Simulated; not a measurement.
**MoSe₂: single-point calculation**

MoSe₂ (P6₃/mmc, 6 atoms in the cell), computed with DFT LDA+D3(BJ), scalar-relativistic, plane waves, PAW, PAW set soft_1, no spin polarisation.

The structure derives from a Materials Project entry.

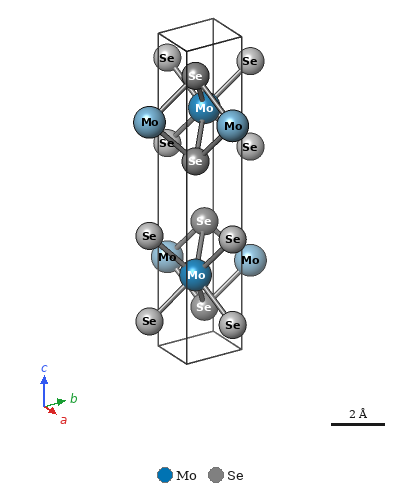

Fig. 1: The structure as given in the input (ball-and-stick view of the cell of the calculation, seen slightly off an axis; neighbours outside the cell are drawn fainter). Near neighbours in the crystal (not all of them lie inside the picture): Mo has 6 Se at 2.49 Å; Se has 3 Mo at 2.49 Å.

Key numbers

```json
{"quantity": "outcome", "value": "converged"}
{"quantity": "space group (tolerance 0.01 Å)", "value": "P6₃/mmc (194)"}
{"quantity": "electrons treated", "value": "92"}
{"quantity": "free energy", "value": "−31226.2572 eV"}
{"quantity": "Fermi energy", "value": "14.264 eV"}
{"quantity": "gap on the k-point mesh", "value": "0.48 eV"}
{"quantity": "pressure", "value": "0.00 GPa"}
{"quantity": "largest force (length of the vector)", "value": "under 0.001 eV/Å"}
{"quantity": "hardware", "value": "2 threads of Arm Neoverse N1, 98 GiB of memory available, shared host"}
{"quantity": "wall time", "value": "26 s (CPU time 50 s)"}
{"quantity": "peak memory", "value": "0.54 GiB"}
```

Notes on the run: the PAW datasets were made with another functional; the structure was made exactly symmetric; the dispersion correction has no parameters fitted for this combination and takes those fitted for PBE.

The input
```yaml
crystal:
  lattice:
    - [3.2038330732, 0.0, 0.0]
    - [-1.6019165366, 2.7746008309, 0.0]
    - [0.0, 0.0, 12.1637180385]
  atoms:
    - { symbol: Mo, position: [0.6666666667, 0.3333333333, 0.2499991032] }
    - { symbol: Mo, position: [0.3333333333, 0.6666666667, 0.7500008968] }
    - { symbol: Se, position: [0.3333333333, 0.6666666667, 0.3867048563] }
    - { symbol: Se, position: [0.6666666667, 0.3333333333, 0.8867046199] }
    - { symbol: Se, position: [0.3333333333, 0.6666666667, 0.1132953801] }
    - { symbol: Se, position: [0.6666666667, 0.3333333333, 0.6132951437] }
basis:
  ecutwfc: 420
kpoints:
  mp_grid: { grid: [12, 12, 4] }
hamiltonian:
  xc: lda
  pseudopotentials: { kind: paw, paw: { folder: soft_1 } }
  dispersion: d3bj
scf:
  occupations: { method: gaussian, width: 0.05 }
output:
  forces: true
  stress: true
  eigenvalues: true
  write_density: true
  write_potential: true
  elf: true
  volumetric_format: npy
```

Command:
```bash
dft run input.yaml --threads 2 --pin off --max-ram 4096MiB --backend cpu --events-out ev --progress --plain --runs-dir out
```

Output
```
Warning: the atoms were moved onto the symmetric positions of the space group found under crystal.symmetry.tolerance 1.0e-5 (fractional; no operation is sought that the atoms, as they stand in a round, miss by more than twice it, and no atom is moved by as much as it), and the run uses the moved positions. Before a round's move an operation carried an atom to 2.18e-5 Å from where it should land, the largest such distance. Atom 0 (counting from 0) moved farthest, by 1.09e-5 Å; the longest move in fractions of the cell, of whichever atom, is 0.08 of the tolerance, in 1 round. To run the atoms as typed, lower crystal.symmetry.tolerance until the operations that they miss are no longer found, or set crystal.symmetry.detect: false (a key that needs symmetry detection or time reversal refuses this as the deck is read). The positions used, in the order of the run's atom list: position: [0.6666666666666666, 0.3333333333333333, 0.25]; position: [0.3333333333333333, 0.6666666666666666, 0.75]; position: [0.3333333333333333, 0.6666666666666666, 0.38670473810000006]; position: [0.6666666666666666, 0.3333333333333333, 0.8867047381000001]; position: [0.3333333333333333, 0.6666666666666666, 0.11329526190000001]; position: [0.6666666666666666, 0.3333333333333333, 0.6132952619]; The lattice was moved too: crystal.lattice keeps the space group found at crystal.symmetry.tolerance 1.0e-5 only nearly: the operation that it misses by the most changes a squared length by the fraction 1.50e-11. The run uses the lattice that is a stretch of the typed one, with no rotation, onto the one that keeps every operation to a double's rounding (on a very oblique basis the stretch itself rounds by more); the deck's lattice vector that moved farthest moved by 1.39e-11 Å. To run the lattice as typed, set crystal.symmetry.detect: false, as for the atoms. crystal.lattice made exact, in Å and degrees: [[3.2038330732138744, 0.0, 0.0], [-1.6019165366069372, 2.7746008308879846, 0.0], [0.0, 0.0, 12.1637180385]]. Pasted over the deck's crystal.lattice, beside positions in fractional coordinates, it runs the same cell (given as lengths and angles, that cell in the form's own orientation, a rigid turn of the misfit's size from the one run here, for which a checkpoint.post_process_only pass over this run's state can be refused: where this run relaxes nothing, give such a pass this deck's own crystal.lattice, as typed; behind a relaxation, as crystal.lattice, the state's own cell, identity.cell in its checkpoint.json), and a matrix so pasted ends this notice, except on a very skew basis of the lattice, where the rounding of the pasted numbers themselves can read as a misfit: the cell is then moved again, and that move is told again. The lattice as run is in this notice's lattice.as_run_ang field (Run.prep()["deck_notices"] in Python, the deck_notice line of an events file, deck_notices of dft run --dry-run=json, or deck_notices in record.json in the deck's checkpoint.write directory).
Warning: [file] the record states the generating functional pbe (its physics header spells it `PBE`), which answers neither for hamiltonian.xc's functional nor for the lda family's — results may be inconsistent (PPs are generated against a specific XC)
Warning: [file] the record states the generating functional pbe (its physics header spells it `PBE`), which answers neither for hamiltonian.xc's functional nor for the lda family's — results may be inconsistent (PPs are generated against a specific XC)
Warning: the engine holds no damping parameters fitted to this dispersion correction and functional, so the run takes those fitted to pbe (hamiltonian.dispersion, under Limitations)
Engine: dft, aarch64-unknown-linux-gnu
Pseudopotentials: kind: paw
Pseudopotential: Mo, paw, valence charge 14, recommended cutoff 420 eV (normal), [file]
Pseudopotential: Se, paw, valence charge 16, recommended cutoff 420 eV (normal), [file]
Functional definition: SPW92
  exchange = slater_x
  correlation = pw_c
Crystal: 6 atoms, lattice volume = 108.128 Å³
Basis set: ecut = 420 eV, 2129 PW (Γ)
Bands: 56, of which v1, the nominal top of the filled ones, is band 46 counted from 1 (45 counted from 0)
Symmetry: 24 space group operations
Space group: P63/mmc (ITA 194), of the structure as read, at distance tolerance 4.8e-5 Å
k-points: 57 of 576
Non-local potential: Mo, projectors of the file, l = 0: 3, l = 1: 2, l = 2: 2, l = 3: 1
Non-local potential: Se, projectors of the file, l = 0: 2, l = 1: 2, l = 2: 3, l = 3: 1
PAW form: soft (Blöchl's): semilocal exchange-correlation on the pseudo side does not see the compensation charge
PAW frozen core: Mo, regenerated for the run's functional, and the local potential with it (the file was generated under x = pbe(κ = 0.804, μ = 0.2195149727645171), c = pbe(β = 0.06672455060314922))
PAW frozen core: Se, regenerated for the run's functional, and the local potential with it (the file was generated under x = pbe(κ = 0.804, μ = 0.2195149727645171), c = pbe(β = 0.06672455060314922))
PAW one-centre angular grid: Mo, 590 points (default); XC on 64 Gauss nodes
PAW one-centre angular grid: Se, 590 points (default); XC on 64 Gauss nodes
Initial density: superposition of atomic densities (chi_scale 0.1, normalization cell, long waves kept (reshape's long-wave potential 0.06 eV rms))
Initial wavefunctions: pseudopotential atomic-orbital guess
Functional: x = slater, c = lda
SCF iter   1: F=—  HF=-31228.002654 eV  |F-HF|=—  |Δ(HF+E_count)|=         —  Δρ=4.59e-2  dr2=6.55e0  ethr=3.10e-3  ⟨swp⟩=6.6  Hψ=11458  notcnv=0  defer=1
preconditioner: auto → Resta (q_TF=auto, 2.656 Å⁻¹)  ε∞=6.5  [insulator: Δε(μ)=0.386 eV  Ē_g=9.108 eV  σ=0.050 eV  W_gap=1.00  n_scr=40 (ndim 8)  ℏωp=21.4 eV  f_vac=0.001  D(μ)=0.00/eV (n_scr^D=0)  ε∞_Penn≈6.5]
SCF iter   2: F=—  HF=-31226.795267 eV  |F-HF|=—  |Δ(HF+E_count)|=    1.21e0  Δρ=2.61e-2  dr2=2.04e0  ethr=3.10e-3  ⟨swp⟩=2.1  Hψ=4583  notcnv=0  defer=118
SCF iter   3: F=—  HF=-31226.261755 eV  |F-HF|=—  |Δ(HF+E_count)|=   5.34e-1  Δρ=4.00e-3  dr2=1.82e-2  ethr=2.22e-3  ⟨swp⟩=2.9  Hψ=4465  notcnv=0  defer=118
SCF iter   4: F=—  HF=-31226.257741 eV  |F-HF|=—  |Δ(HF+E_count)|=   4.01e-3  Δρ=1.01e-3  dr2=1.82e-3  ethr=1.98e-5  ⟨swp⟩=2.3  Hψ=6153  notcnv=0  defer=118
SCF iter   5: F=—  HF=-31226.257227 eV  |F-HF|=—  |Δ(HF+E_count)|=   5.14e-4  Δρ=4.59e-4  dr2=2.45e-4  ethr=1.97e-6  ⟨swp⟩=2.0  Hψ=5582  notcnv=0  defer=118
SCF iter   6: F=—  HF=-31226.257171 eV  |F-HF|=—  |Δ(HF+E_count)|=   5.63e-5  Δρ=1.43e-4  dr2=3.01e-5  ethr=2.67e-7  ⟨swp⟩=2.0  Hψ=5582  notcnv=0  defer=118
SCF iter   7: F=—  HF=-31226.257170 eV  |F-HF|=—  |Δ(HF+E_count)|=   1.07e-6  Δρ=4.77e-5  dr2=1.80e-6  ethr=3.27e-8  ⟨swp⟩=2.0  Hψ=5589  notcnv=0  defer=118
SCF iter   8: F=-31226.257171 eV  HF=-31226.257171 eV  |F-HF|=4.34e-8  |Δ(HF+E_count)|=   8.50e-7  Δρ=1.07e-5  dr2=8.85e-8  ethr=1.09e-10  ⟨swp⟩=13.9  Hψ=22902  notcnv=0
SCF 1 converged in 8 iterations: F = -31226.257171 eV  dr2 = 8.85e-8
  greatest PAW one-centre occupation: 1.000 electrons in one spin orbital (limit 2), on the Se atom at site 4 (counted from 0), in its partial waves of l = 2
SCF converged after 8 iterations
Free energy (F): -31226.257171 eV
Harris-Foulkes:  -31226.257171 eV  (|F-HF|=4.34e-8)
Internal energy: -31226.257171 eV  (E = F + TS)
E sigma→0 (E₀):  -31226.257171 eV
Fermi energy:    14.263510 eV
--- Per-component energies (eV) ---
  E_band       = -1511.550332
  E_kinetic    = 1302.148054
  E_local      = -11484.151420  (includes V_loc(G=0)·N_el)
  E_nonlocal   = -1093.402184
  E_hartree    = 5838.320616
  E_xc         = -695.739860
  E_vxc        = -809.094388  (∫ρ·V_xc dr)
  E_paw        = -14383.333917  (= ΣΔE_a)
  E_vpaw       = -1103.688390  (= ΣTr[D̂ρ^β])
  E_aug_tail   = -0.001382  (compensation charges beyond the density's cutoff)
  E_ewald      = -10716.755918
  E_disp       = -3.156230  (pairwise vdW)
  E_core_change = 9.815071  (= ΣΔE_core)
  E_smearing   = -0.000000  (= −TS)
  E_closure    = -0.000000  (closes the sum)
  Σ components = -31226.257171   (vs F -31226.257171, Δ=0.00e0)
--- Forces (eV/Å), atoms counted from 1 ---
  atom   1  Mo     0.00000000     0.00000000     0.00000000
  atom   2  Mo     0.00000000    -0.00000000     0.00000000
  atom   3  Se     0.00000000    -0.00000000     0.00036961
  atom   4  Se    -0.00000000     0.00000000     0.00036961
  atom   5  Se     0.00000000    -0.00000000    -0.00036961
  atom   6  Se    -0.00000000     0.00000000    -0.00036961
  max |Σ_I F_I| component: 6.94e-18 eV/Å
--- Stress (GPa, compression-positive) ---
       -0.001534       0.000000       0.000000
        0.000000      -0.001534       0.000000
        0.000000       0.000000      -0.005342
  P = ⅓ Tr σ = -0.0028 GPa (-0.028 kbar)
--- Band table (eV; the first three rows and the last of 57) ---
  k-point 0: bands = ["-47.1294", "-47.1294", "-34.1378", "-34.1378", "-34.1375", "-34.1375", "-34.1373", "-34.1373", "-34.1371", "-34.1371", "-34.1071", "-34.1071", "-34.1060", "-34.1060", "-34.1057", "-34.1057", "-34.1047", "-34.1047", "-34.0950", "-34.0944", "-34.0928", "-34.0921", "-21.4136", "-21.4133", "-21.1274", "-21.1274", "-21.1274", "-21.1274", "-1.6113", "-0.9872", "-0.6972", "0.2148", "6.7011", "8.5025", "9.8130", "11.2661", "11.2661", "11.2990", "11.2990", "12.3104", "12.3104", "12.4143", "12.4143", "12.4230", "13.5858", "14.0274", "16.4736", "16.4736", "16.5760", "16.5760", "16.6171", "16.6171", "17.0064", "17.0064", "19.6105", "19.9849"]
  k-point 1: bands = ["-47.1294", "-47.1294", "-34.1378", "-34.1378", "-34.1376", "-34.1376", "-34.1373", "-34.1373", "-34.1371", "-34.1371", "-34.1070", "-34.1070", "-34.1064", "-34.1064", "-34.1054", "-34.1054", "-34.1048", "-34.1048", "-34.0949", "-34.0945", "-34.0927", "-34.0922", "-21.4135", "-21.4134", "-21.1274", "-21.1274", "-21.1274", "-21.1274", "-1.5607", "-1.1849", "-0.4607", "0.1183", "6.8781", "8.0366", "10.3543", "11.2706", "11.2706", "11.2938", "11.2938", "12.0429", "12.3257", "12.3257", "12.3991", "12.3991", "13.7296", "14.0009", "16.4742", "16.4742", "16.5178", "16.5178", "16.7166", "16.7166", "16.9630", "16.9630", "19.6836", "19.9446"]
  k-point 2: bands = ["-47.1294", "-47.1294", "-34.1377", "-34.1377", "-34.1377", "-34.1377", "-34.1372", "-34.1372", "-34.1372", "-34.1372", "-34.1068", "-34.1068", "-34.1068", "-34.1068", "-34.1050", "-34.1050", "-34.1050", "-34.1050", "-34.0947", "-34.0947", "-34.0924", "-34.0924", "-21.4134", "-21.4134", "-21.1274", "-21.1274", "-21.1274", "-21.1274", "-1.4130", "-1.4130", "-0.1346", "-0.1346", "7.3646", "7.3646", "11.2434", "11.2434", "11.2819", "11.2819", "11.2819", "11.2819", "12.3625", "12.3625", "12.3625", "12.3625", "13.9080", "13.9080", "16.4834", "16.4834", "16.4834", "16.4834", "16.8517", "16.8517", "16.8517", "16.8517", "19.8303", "19.8303"]
  k-point 56: bands = ["-47.0904", "-47.0904", "-34.1350", "-34.1350", "-34.1339", "-34.1339", "-34.1335", "-34.1335", "-34.1333", "-34.1333", "-34.1091", "-34.1091", "-34.1078", "-34.1078", "-34.1066", "-34.1066", "-34.1060", "-34.1060", "-34.0915", "-34.0915", "-34.0889", "-34.0889", "-21.3974", "-21.3974", "-21.3534", "-21.3534", "-21.3212", "-21.3212", "1.0941", "1.0941", "1.1109", "1.1109", "7.8912", "7.8912", "8.3868", "8.3868", "9.1383", "9.1383", "9.2608", "9.2608", "10.7721", "10.7721", "11.1085", "11.1085", "13.3421", "13.3421", "15.2051", "15.2051", "15.8383", "15.8383", "16.7684", "16.7684", "18.0259", "18.0259", "20.4626", "20.4626"]
```

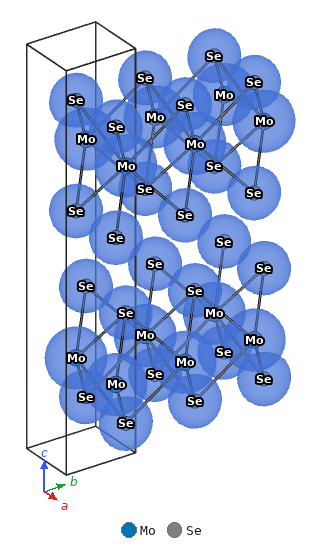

Fig. 2: Isosurface of the valence charge density (pseudo) at 1 e/Å³ (blue), seen slightly off an axis. Sticks mark near contacts. The outline is the cell set on symmetry axes. At this value the density breaks into separate islands; it holds about 70 % of the electrons treated as valence (semicore included). It is pinched off along the Mo–Se (2.49 Å) contacts. On the grid the lowest density along these lines, outside the cores, is 0.56 e/Å³ (Mo–Se, 2.49 Å). In a PAW calculation such maps are meaningful between the atoms, not at the nuclei.

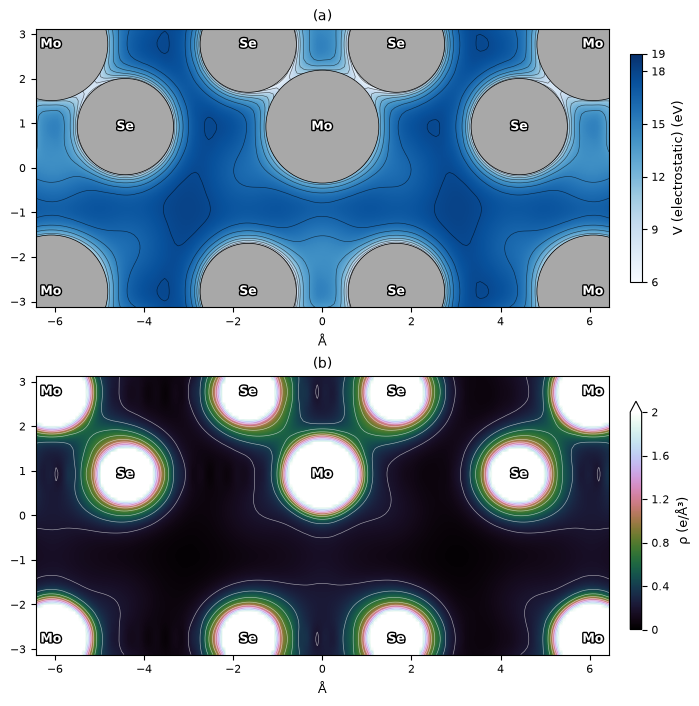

Fig. 3: (a) electrostatic potential (local pseudopotential plus Hartree) felt by an electron; (b) valence pseudo-density on the (110) plane of the conventional cell. Grey discs, where drawn, cover atomic cores. Atoms in the plane: Mo and Se. Mo–Se (2.49 Å): ρ is about 0.56 e/Å³ halfway. Away from the nuclei the density in this plane falls to 0.03 e/Å³ at its lowest. Outside the cores the potential energy rises away from the atoms and is highest about 2.3 Å from the nearest atoms; outside the discs it spans about 11 eV, and its zero is arbitrary.
